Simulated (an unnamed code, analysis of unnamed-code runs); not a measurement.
# ScOF (P2_1/c), nudged elastic band: V_O hop (2.6 Å) (q = +2), part 2 of 3

How high is the barrier when O changes place in ScOF (P2_1/c)? The case: V_O hop (2.6 Å), charge +2, in a cell of 48 host atoms with 1 O taken out.

unnamed code; plane-wave PAW DFT, PBEsol; nudged elastic band between two relaxed defect structures at fixed charge in a uniform background.

So far: Starting point; Relaxation of the start point, charge +2.

**3. Relaxation of the end point, charge +2**

Level of this step: plane-wave PAW DFT, PBEsol; relaxation of all atoms of a defect supercell at fixed charge in a uniform background (unnamed code).

The end point is relaxed in the same cell and settings, so that the two energies compare. Atoms more than 3.2 Å from the middle of the hop start where the first relaxation left them, the nearer ones on or close to their ideal places, with small random displacements.

Contents of qp2_c48k1s.end/input.yaml:

```yaml
crystal:
  lattice:
    - [-6.0530124, 5.12448978, 5.14087464]
    - [4.25451339, -5.12448978, 5.1297129]
    - [6.0530124, 5.12448978, -5.14087464]
  atoms:
    - { symbol: Sc, position: [0.38002762, 0.48988169, 0.58187465] }
    - { symbol: Sc, position: [0.38603355, 0.99330821, 0.0852967] }
[... 4 atom lines left out ...]
    - { symbol: Sc, position: [0.59199296, 0.26011831, 0.64014593] }
[... 4 atom lines left out ...]
    - { symbol: Sc, position: [0.61997238, 0.51011831, 0.41812535] }
[... 1 atom line left out ...]
    - { symbol: Sc, position: [0.40800704, 0.73988169, 0.35985407] }
[... 1 atom line left out ...]
    - { symbol: Sc, position: [0.90800704, 0.73988169, 0.85985407] }
    - { symbol: O, position: [0.37907509, 0.27782221, 0.64495376] }
[... 2 atom lines left out ...]
    - { symbol: O, position: [0.87907509, 0.77782221, 0.64495376] }
    - { symbol: O, position: [0.632932, 0.528129, 0.648904] }
[... 3 atom lines left out ...]
    - { symbol: O, position: [0.12092491, 0.22217779, 0.35504624] }
[... 2 atom lines left out ...]
    - { symbol: O, position: [0.62092491, 0.72217779, 0.35504624] }
[... 4 atom lines left out ...]
    - { symbol: F, position: [0.49316105, 0.80089664, 0.63499776] }
[... 8 atom lines left out ...]
    - { symbol: F, position: [0.50683895, 0.19910336, 0.36500224] }
[... 4 atom lines left out ...]
    - { symbol: F, position: [0.66582438, 0.54755077, 0.0605949] }
total_charge: 2
basis:
  ecutwfc: 420
  xc_grid: 2
hamiltonian:
  xc: pbesol
kpoints:
  mp_grid: { grid: [1, 1, 1], shift: [0.25, 0.25, 0.25] }
scf:
  occupations: { method: fixed }
  max_iter: 100
output:
  forces: true
relax:
  f_tol: 0.02
  max_steps: 70
  random_displacement: { amplitude: 0.01, seed: 2782 }
```

On the command line:

```console
dft run input.yaml --threads 8 --pin off --max-ram 14131MiB --backend cpu --events-out ev --progress --plain --runs-dir out
```

Numbers of over 12 decimals in the logs are rounded to 6 here.

The log of the run:

```text
[...]
Crystal: 47 atoms, lattice volume = 542.398 Å³
Basis set: ecut = 420 eV, 10587 PW (Γ), exchange–correlation on 128×120×128 points (8 copies of the dense FFT grid, shifted against one another)
Bands: 235, of which v1, the nominal top of the filled ones, is band 188 counted from 1 (187 counted from 0)
Symmetry: 1 space group operations
k-points: 1
[...]
SCF iter   1: F=—  HF=-55115.471345 eV  |F-HF|=—  |Δ(HF+E_count)|=         —  Δρ=1.65e-2  dr2=6.28e0  ethr=1.77e-3  ⟨swp⟩=4.0  Hψ=723  notcnv=0  defer=44
[...]
SCF iter   9: F=-55113.458210 eV  HF=-55113.458209 eV  |F-HF|=2.48e-7  |Δ(HF+E_count)|=   9.78e-7  Δρ=2.13e-5  dr2=2.91e-6  ethr=2.66e-9  ⟨swp⟩=2.0  Hψ=743  notcnv=0
SCF 1 converged in 9 iterations: F = -55113.458210 eV  dr2 = 2.91e-6
[...]
[... 5 atoms left out ...]
  max |Σ_I F_I| component: 7.71e-5 eV/Å
--- Relaxed structure (5 steps of the walk, 5 accepted, 0 SCFs on fresh bases) ---
  F+E_penalty+E_count = -55117.03076476 eV   max|allowed force component| = 1.651e-2 eV/Å
  atoms:
    - { symbol: Sc, position: [0.379835, 0.492770, 0.605026] }
    - { symbol: Sc, position: [0.380449, 0.993517, 0.082896] }
[...]
- { symbol: Sc, position: [0.644977, 0.512532, 0.422916] }
    [... 1 atom left out ...]
    - { symbol: Sc, position: [0.410903, 0.767485, 0.361183] }
[...]
- { symbol: O, position: [0.380612, 0.282591, 0.652741] }
[...]
- { symbol: O, position: [0.883942, 0.776069, 0.643709] }
    - { symbol: O, position: [0.617841, 0.524687, 0.629999] }
[...]
- { symbol: O, position: [0.137634, 0.237971, 0.354003] }
    [... 2 atoms left out ...]
    - { symbol: O, position: [0.604230, 0.708786, 0.356737] }
    [... 4 atoms left out ...]
    - { symbol: F, position: [0.468880, 0.763436, 0.603089] }
    [... 8 atoms left out ...]
    - { symbol: F, position: [0.516320, 0.205136, 0.366851] }
    [... 5 atoms left out ...]
[key lines of the parts left out:]
SCF converged after 7 iterations
Free energy (F): -55117.030765 eV
Fermi energy:    6.945069 eV
```

It took 29 s on 8 threads of Arm Neoverse N1, shared host; peak memory 1 GiB.

Relaxation path:

```
step  energy less that of the first step (eV)  largest force component (eV/Å)
   1                                   0.0000                          3.5735
   2                                  -3.0143                          1.5933
   3                                  -3.5439                          0.2295
   4                                  -3.5713                          0.0676
   5                                  -3.5726                          0.0165
```

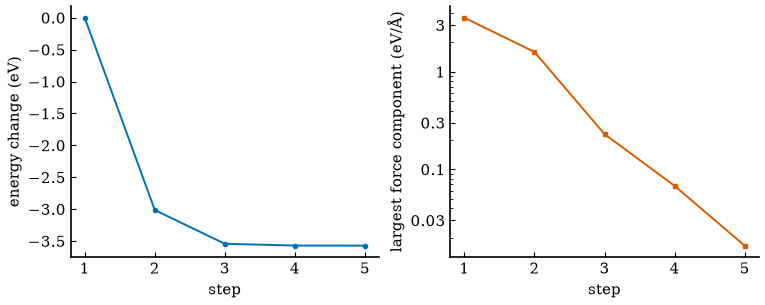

Energy and largest force along the relaxation.

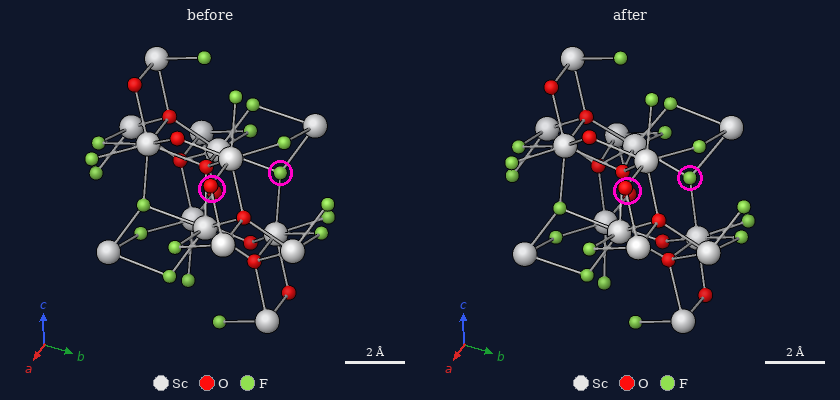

Before and after: the atoms that start within 5 Å of the centre. F33, which moves most, is ringed if it is among them. A ring with no atom in it marks the middle of the ideal hop.

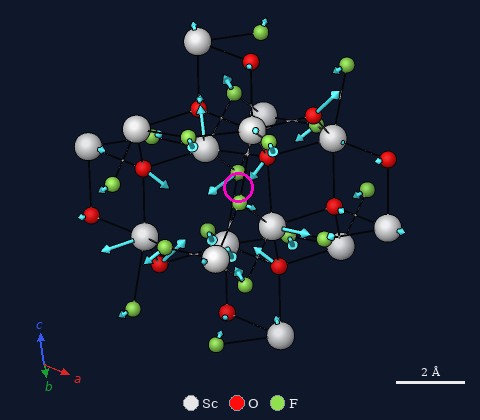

Displacements in the relaxation from the typed sites near the centre, exaggerated; the longest in the cell stands for 0.27 Å. A ring marks the middle of the ideal hop wherever no atom is near it.

The atoms that moved most (Å, from the sites as typed, ahead of the random displacement):

```
atom      dx      dy      dz  length
 F33  -0.206  -0.097  -0.151   0.274
 O30  -0.051   0.258  -0.024   0.264
 O23  -0.050   0.257  -0.024   0.263
 Sc5  -0.082  -0.153  -0.162   0.237
Sc14   0.107  -0.121   0.151   0.221
Sc12  -0.113   0.139   0.118   0.214
 Sc1   0.153   0.102  -0.104   0.211
 O25  -0.041  -0.002   0.174   0.179
```

Neighbours of O21 at the end:

```
atom  distance (Å)
Sc12         2.050
 Sc1         2.078
 Sc7         2.162
Sc16         2.190
 F42         2.484
 O20         2.631
 O17         2.639
 O23         2.719
```

Numbers from this step:

- free energy: -55117.0308 eV
- r.m.s. move of the farther half of the atoms: 0.05048 Å
- largest move from the ideal geometry of this structure, a common shift of the far atoms taken out: 0.2679 Å

The relaxation gained 3.573 eV and ended with a largest force component of 0.017 eV/Å. The end lies within 1 meV of the start.

[end of part 2 of 3]

[Logs are printed without paths, hosts, clocks, repeated set-up lines and the standing remarks that a program may print on its own settings, such as how far it seeks lower states.]

[Hosts, paths, dates, database ids (printed as entryN), source tags and the programs' standing remarks are cut or masked in the printed files.]
